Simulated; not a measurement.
## Run report: InSb, elastic-constant calculation (part 1 of 2)

The run: elastic-constant calculation of InSb (F-43m, 2 atoms in the cell). Method and program: DFT, r2SCAN, all-electron LAPW, scalar-relativistic; elastic constants from stresses of strained cells, no spin polarisation.

The structure derives from an entry of the Crystallography Open Database. It belongs to a series of runs on one base structure; here: ions clamped. Figures and captions count atoms from 1; the log counts them from 0 in places.

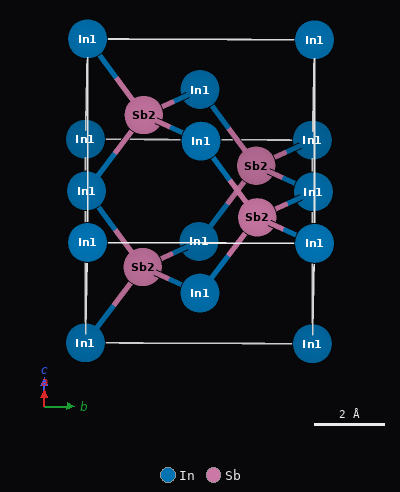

*The structure as given in the input (ball-and-stick view of the cell 4 times as large as that of the calculation, set on its symmetry axes, seen at an oblique angle; atoms are numbered from 1 in the order of the input).*

## Key numbers

```tsv
quantity	value
outcome	converged
space group (tolerance 0.01 Å)	F-43m (216)
electrons in bands (core shells apart)	44
free energy	−336461.2466 eV
Fermi energy	9.208 eV
pressure	0.01 GPa
largest force (length of the vector)	under 0.001 eV/Å
hardware	1 thread of Arm Neoverse V1, 24 GiB of memory available, shared host
wall time	14 min
peak memory	1.3 GiB
```

## Input
```yaml
crystal:
  lattice:
    - [0.0, 3.27795174214, 3.27795174214]
    - [3.27795174214, 0.0, 3.27795174214]
    - [3.27795174214, 3.27795174214, 0.0]
  atoms:
    - { symbol: In, position: [0.0, 0.0, 0.0] }
    - { symbol: Sb, position: [0.75, 0.75, 0.75] }
kpoints:
  mp_grid: { grid: [12, 12, 12] }
scf:
  occupations: { method: fermi_dirac, width: 0.05 }
hamiltonian:
  xc: r2scan
  pseudopotentials: { kind: all_electron, lapw: { basis_error: 0.0005 } }
elastic:
  mode: clamped_ion
  stencil: two_point
  amplitude: 0.005
```

Launched with:
```bash
dft run input.yaml --threads 1 --pin off --max-ram 2560MiB --backend cpu --events-out ev --progress --plain --runs-dir out
```

## What the program printed
```
LAPW: plane waves up to 8.683 Å⁻¹, error target 5.0e-4 eV per atom; small_component_spin mean_spin; In in spheres of 1.381 Å, 21 of its electrons in bands, Dirac shells []; Sb in spheres of 1.373 Å, 23 of its electrons in bands, Dirac shells [] (how accurate: hamiltonian.pseudopotentials.lapw.basis_error, Limitations)
Engine: dft, aarch64-unknown-linux-gnu
Pseudopotentials: kind: all_electron
Pseudopotential: In, LAPW, valence charge 21, lapw/all_electron/scalar/gaussian/In, Koelling and Harmon's equation, gaussian nucleus
Pseudopotential: Sb, LAPW, valence charge 23, lapw/all_electron/scalar/gaussian/Sb, Koelling and Harmon's equation, gaussian nucleus
Functional definition: r2SCAN
  parameter k0 = 0.174
  parameter k1 = 0.065
  parameter a1 = 4.9479
  exchange = r2scan_x(k0 = k0, k1 = k1, a1 = a1)
  correlation = r2scan_c
Crystal: 2 atoms, lattice volume = 70.443 Å³
Basis set: ecut = 287.28339218619584 eV, 749 PW (Γ), exchange–correlation at level 3
Bands: 27, of which v1, the nominal top of the filled ones, is band 22 counted from 1 (21 counted from 0)
Symmetry: 24 space group operations
Space group: F-43m (ITA 216), of the structure as read, at distance tolerance 4.1e-5 Å
k-points: 72 of 1728 (time reversal used)
Non-local potential: In, projectors of the file, none
Non-local potential: Sb, projectors of the file, none
Initial density: superposition of atomic densities (chi_scale 0.1, normalization cell, long waves kept (reshape's long-wave potential 0.00 eV rms))
Initial wavefunctions: plane waves of lowest kinetic energy (no species holds an atomic orbital)
Functional: x = r2scan, c = r2scan; τ floored in thin density (d = 2e-4 eV/Å³)
iter 1 solved again at ethr=9.40e-4 eV; its pass at ethr=1.00e-1 eV (dr2=4.13e-1 eV) is discarded
SCF iter   1: F=—  HF=-336461.242414 eV  |F-HF|=—  |Δ(HF+E_count)|=         —  Δρ=1.91e-2  dr2=4.15e-1  dr2_τ=5.22e-2  ethr=9.40e-4  ⟨swp⟩=2.5  Hψ=12485  notcnv=0
preconditioner: auto → none  [insulator: Δε(μ)=0.828 eV  Ē_g=15.024 eV  σ=0.050 eV  W_gap=0.80  n_scr=14 (ndim 8)  ℏωp=18.8 eV  f_vac=0.153  D(μ)=0.02/eV (n_scr^D=0)  ε∞_Penn≈2.6]
SCF iter   2: F=—  HF=-336461.228224 eV  |F-HF|=—  |Δ(HF+E_count)|=   1.42e-2  Δρ=8.26e-3  dr2=5.03e-2  dr2_τ=1.04e-1  ethr=9.40e-4  ⟨swp⟩=2.5  Hψ=5799  notcnv=0
SCF iter   3: F=—  HF=-336461.242751 eV  |F-HF|=—  |Δ(HF+E_count)|=   1.45e-2  Δρ=3.35e-3  dr2=8.61e-3  dr2_τ=1.96e-2  ethr=1.14e-4  ⟨swp⟩=2.0  Hψ=5760  notcnv=0
iter 4 solved again at ethr=2.48e-7 eV; its pass at ethr=1.96e-5 eV (dr2=1.09e-4 eV) is discarded
SCF iter   4: F=—  HF=-336461.246352 eV  |F-HF|=—  |Δ(HF+E_count)|=         —  Δρ=4.73e-4  dr2=1.10e-4  dr2_τ=7.59e-4  ethr=2.48e-7  ⟨swp⟩=2.3  Hψ=9515  notcnv=0
the basis was enlarged: its passes take 1.9 MiB over the memory plan, 1 of 1 planned eigensolver slots
SCF iter   5: F=—  HF=-336461.246610 eV  |F-HF|=—  |Δ(HF+E_count)|=   2.59e-4  Δρ=9.87e-5  dr2=6.05e-6  dr2_τ=5.96e-6  ethr=2.48e-7  ⟨swp⟩=3.0  Hψ=5690  notcnv=0
SCF iter   6: F=—  HF=-336461.246630 eV  |F-HF|=—  |Δ(HF+E_count)|=   1.96e-5  Δρ=1.23e-5  dr2=1.27e-7  dr2_τ=6.22e-6  ethr=1.38e-8  ⟨swp⟩=3.0  Hψ=5690  notcnv=0
SCF iter   7: F=—  HF=-336461.246630 eV  |F-HF|=—  |Δ(HF+E_count)|=   1.02e-7  Δρ=4.10e-6  dr2=1.08e-8  dr2_τ=7.09e-8  ethr=2.89e-10  ⟨swp⟩=3.0  Hψ=5658  notcnv=0
SCF iter   8: F=—  HF=-336461.246630 eV  |F-HF|=—  |Δ(HF+E_count)|=   5.81e-8  Δρ=5.84e-7  dr2=2.75e-10  dr2_τ=6.68e-10  ethr=2.46e-11  ⟨swp⟩=3.0  Hψ=6050  notcnv=0
SCF iter   9: F=—  HF=-336461.246630 eV  |F-HF|=—  |Δ(HF+E_count)|=  7.57e-10  Δρ=8.65e-8  dr2=6.80e-12  dr2_τ=1.62e-11  ethr=2.49e-12 (applied; sched 1.00e-12)  ⟨swp⟩=3.0  Hψ=5690  notcnv=0
SCF iter  10: F=—  HF=-336461.246630 eV  |F-HF|=—  |Δ(HF+E_count)|=  2.33e-10  Δρ=5.94e-9  dr2=1.75e-14  dr2_τ=2.24e-12  ethr=2.33e-12 (applied; sched 1.00e-12)  ⟨swp⟩=2.0  Hψ=5401  notcnv=0
SCF iter  11: F=-336461.246630 eV  HF=-336461.246630 eV  |F-HF|=1.75e-10  |Δ(HF+E_count)|=  1.16e-10  Δρ=2.57e-9  dr2=7.10e-15  dr2_τ=3.19e-14  ethr=2.33e-12 (applied; sched 1.00e-12)  ⟨swp⟩=2.0  Hψ=5401  notcnv=0
SCF 1 converged in 11 iterations: F = -336461.246630 eV  dr2 = 7.10e-15
Initial density: handed on by an earlier stage of this run
Initial wavefunctions: those handed on with the density
iter 1 solved again at ethr=1.00e-12 eV; its pass at ethr=1.00e-1 eV (dr2=9.33e-14 eV) is discarded
SCF iter   1: F=—  HF=-336461.246630 eV  |F-HF|=—  |Δ(HF+E_count)|=         —  Δρ=1.12e-8  dr2=1.02e-13  dr2_τ=9.50e-13  ethr=2.33e-12 (applied; sched 1.00e-12)  ⟨swp⟩=5.1  Hψ=9039  notcnv=0
preconditioner: auto → none  [insulator: Δε(μ)=0.747 eV  Ē_g=15.306 eV  σ=0.050 eV  W_gap=0.81  n_scr=14 (ndim 8)  ℏωp=18.8 eV  f_vac=0.216  D(μ)=0.02/eV (n_scr^D=0)  ε∞_Penn≈2.5]
SCF iter   2: F=—  HF=-336461.246630 eV  |F-HF|=—  |Δ(HF+E_count)|=   2.32e-8  Δρ=5.63e-9  dr2=1.60e-14  dr2_τ=1.95e-13  ethr=2.33e-12 (applied; sched 1.00e-12)  ⟨swp⟩=2.0  Hψ=5401  notcnv=0
SCF iter   3: F=-336461.246630 eV  HF=-336461.246630 eV  |F-HF|=3.49e-10  |Δ(HF+E_count)|=  3.49e-10  Δρ=1.69e-9  dr2=1.66e-15  dr2_τ=1.52e-14  ethr=2.33e-12 (applied; sched 1.00e-12)  ⟨swp⟩=2.0  Hψ=5401  notcnv=0
SCF 2 converged in 3 iterations: F = -336461.246630 eV  dr2 = 1.66e-15
Crystal: 2 atoms, lattice volume = 70.091 Å³
Basis set: ecut = 288.24501135579936 eV, 749 PW (Γ), exchange–correlation at level 3
Symmetry: 8 space group operations
k-points: 163 of 1728 (time reversal used)
Initial wavefunctions: plane waves of lowest kinetic energy (no species holds an atomic orbital; no wavefunctions were taken with the density)
iter 1 solved again at ethr=5.51e-8 eV; its pass at ethr=1.00e-1 eV (dr2=2.42e-5 eV) is discarded
SCF iter   1: F=—  HF=-336461.246252 eV  |F-HF|=—  |Δ(HF+E_count)|=         —  Δρ=1.10e-4  dr2=1.19e-5  dr2_τ=4.99e-6  ethr=5.51e-8  ⟨swp⟩=5.7  Hψ=38459  notcnv=0
preconditioner: auto → none  [insulator: Δε(μ)=0.727 eV  Ē_g=15.329 eV  σ=0.050 eV  W_gap=0.73  n_scr=14 (ndim 8)  ℏωp=18.8 eV  f_vac=0.215  D(μ)=0.02/eV (n_scr^D=0)  ε∞_Penn≈2.5]
SCF iter   2: F=—  HF=-336461.246258 eV  |F-HF|=—  |Δ(HF+E_count)|=   6.04e-6  Δρ=5.49e-5  dr2=2.33e-6  dr2_τ=3.58e-7  ethr=2.70e-8  ⟨swp⟩=3.0  Hψ=12528  notcnv=0
iter 3 solved again at ethr=8.10e-11 eV; its pass at ethr=5.30e-9 eV (dr2=3.56e-8 eV) is discarded
SCF iter   3: F=—  HF=-336461.246262 eV  |F-HF|=—  |Δ(HF+E_count)|=   3.40e-6  Δρ=8.36e-6  dr2=3.56e-8  dr2_τ=5.49e-9  ethr=8.10e-11  ⟨swp⟩=2.0  Hψ=21845  notcnv=0
SCF iter   4: F=—  HF=-336461.246262 eV  |F-HF|=—  |Δ(HF+E_count)|=   1.14e-7  Δρ=9.45e-7  dr2=7.95e-10  dr2_τ=2.88e-8  ethr=8.09e-11  ⟨swp⟩=3.0  Hψ=13143  notcnv=0
SCF iter   5: F=—  HF=-336461.246262 eV  |F-HF|=—  |Δ(HF+E_count)|=  4.66e-10  Δρ=2.64e-7  dr2=3.96e-11  dr2_τ=1.10e-9  ethr=2.58e-12 (applied; sched 1.81e-12)  ⟨swp⟩=3.0  Hψ=13429  notcnv=0
SCF iter   6: F=—  HF=-336461.246262 eV  |F-HF|=—  |Δ(HF+E_count)|=  3.49e-10  Δρ=8.78e-8  dr2=6.14e-12  dr2_τ=1.40e-10  ethr=2.33e-12 (applied; sched 1.00e-12)  ⟨swp⟩=2.0  Hψ=12226  notcnv=0
SCF iter   7: F=—  HF=-336461.246262 eV  |F-HF|=—  |Δ(HF+E_count)|=  5.24e-10  Δρ=3.23e-8  dr2=7.07e-13  dr2_τ=5.83e-13  ethr=2.33e-12 (applied; sched 1.00e-12)  ⟨swp⟩=2.0  Hψ=12226  notcnv=0
SCF iter   8: F=—  HF=-336461.246262 eV  |F-HF|=—  |Δ(HF+E_count)|=  5.82e-11  Δρ=8.66e-9  dr2=4.38e-14  dr2_τ=2.14e-13  ethr=2.33e-12 (applied; sched 1.00e-12)  ⟨swp⟩=2.0  Hψ=12226  notcnv=0
SCF iter   9: F=-336461.246262 eV  HF=-336461.246262 eV  |F-HF|=1.75e-10  |Δ(HF+E_count)|=  4.66e-10  Δρ=1.39e-9  dr2=1.24e-15  dr2_τ=2.27e-15  ethr=2.33e-12 (applied; sched 1.00e-12)  ⟨swp⟩=2.0  Hψ=12226  notcnv=0
SCF 3 converged in 9 iterations: F = -336461.246262 eV  dr2 = 1.24e-15
Crystal: 2 atoms, lattice volume = 70.795 Å³
Basis set: ecut = 286.32975327338073 eV, 749 PW (Γ), exchange–correlation at level 3
iter 1 solved again at ethr=7.19e-8 eV; its pass at ethr=1.00e-1 eV (dr2=3.16e-5 eV) is discarded
SCF iter   1: F=—  HF=-336461.246290 eV  |F-HF|=—  |Δ(HF+E_count)|=         —  Δρ=1.08e-4  dr2=1.19e-5  dr2_τ=5.42e-6  ethr=7.19e-8  ⟨swp⟩=5.6  Hψ=38190  notcnv=0
preconditioner: auto → none  [insulator: Δε(μ)=0.760 eV  Ē_g=15.284 eV  σ=0.050 eV  W_gap=0.87  n_scr=14 (ndim 8)  ℏωp=18.7 eV  f_vac=0.217  D(μ)=0.02/eV (n_scr^D=0)  ε∞_Penn≈2.5]
SCF iter   2: F=—  HF=-336461.246296 eV  |F-HF|=—  |Δ(HF+E_count)|=   5.90e-6  Δρ=5.41e-5  dr2=2.31e-6  dr2_τ=2.02e-7  ethr=2.69e-8  ⟨swp⟩=3.0  Hψ=12535  notcnv=0
iter 3 solved again at ethr=8.34e-11 eV; its pass at ethr=5.26e-9 eV (dr2=3.67e-8 eV) is discarded
SCF iter   3: F=—  HF=-336461.246300 eV  |F-HF|=—  |Δ(HF+E_count)|=   3.31e-6  Δρ=8.33e-6  dr2=3.67e-8  dr2_τ=1.20e-7  ethr=8.34e-11  ⟨swp⟩=2.0  Hψ=21845  notcnv=0
SCF iter   4: F=—  HF=-336461.246300 eV  |F-HF|=—  |Δ(HF+E_count)|=   1.08e-7  Δρ=1.79e-6  dr2=2.52e-9  dr2_τ=1.21e-7  ethr=8.33e-11  ⟨swp⟩=3.0  Hψ=13111  notcnv=0
SCF iter   5: F=—  HF=-336461.246300 eV  |F-HF|=—  |Δ(HF+E_count)|=   3.73e-9  Δρ=3.83e-7  dr2=9.55e-11  dr2_τ=1.05e-9  ethr=5.72e-12  ⟨swp⟩=3.0  Hψ=13605  notcnv=0
SCF iter   6: F=—  HF=-336461.246300 eV  |F-HF|=—  |Δ(HF+E_count)|=  2.91e-10  Δρ=1.55e-7  dr2=2.85e-11  dr2_τ=2.91e-10  ethr=2.40e-12 (applied; sched 1.00e-12)  ⟨swp⟩=3.0  Hψ=12702  notcnv=0
SCF iter   7: F=—  HF=-336461.246300 eV  |F-HF|=—  |Δ(HF+E_count)|=  2.33e-10  Δρ=4.65e-8  dr2=1.06e-12  dr2_τ=1.33e-12  ethr=2.34e-12 (applied; sched 1.00e-12)  ⟨swp⟩=2.0  Hψ=12226  notcnv=0
SCF iter   8: F=—  HF=-336461.246300 eV  |F-HF|=—  |Δ(HF+E_count)|=  1.75e-10  Δρ=9.53e-9  dr2=5.34e-14  dr2_τ=1.87e-13  ethr=2.34e-12 (applied; sched 1.00e-12)  ⟨swp⟩=2.0  Hψ=12226  notcnv=0
SCF iter   9: F=-336461.246300 eV  HF=-336461.246300 eV  |F-HF|=1.75e-10  |Δ(HF+E_count)|=  2.33e-10  Δρ=1.21e-9  dr2=9.94e-16  dr2_τ=3.96e-16  ethr=2.34e-12 (applied; sched 1.00e-12)  ⟨swp⟩=2.0  Hψ=12226  notcnv=0
SCF 4 converged in 9 iterations: F = -336461.246300 eV  dr2 = 9.94e-16
Basis set: ecut = 287.2845892065644 eV, 749 PW (Γ), exchange–correlation at level 3
Symmetry: 4 space group operations
k-points: 280 of 1728 (time reversal used)
iter 1 solved again at ethr=1.84e-7 eV; its pass at ethr=1.00e-1 eV (dr2=8.09e-5 eV) is discarded
```
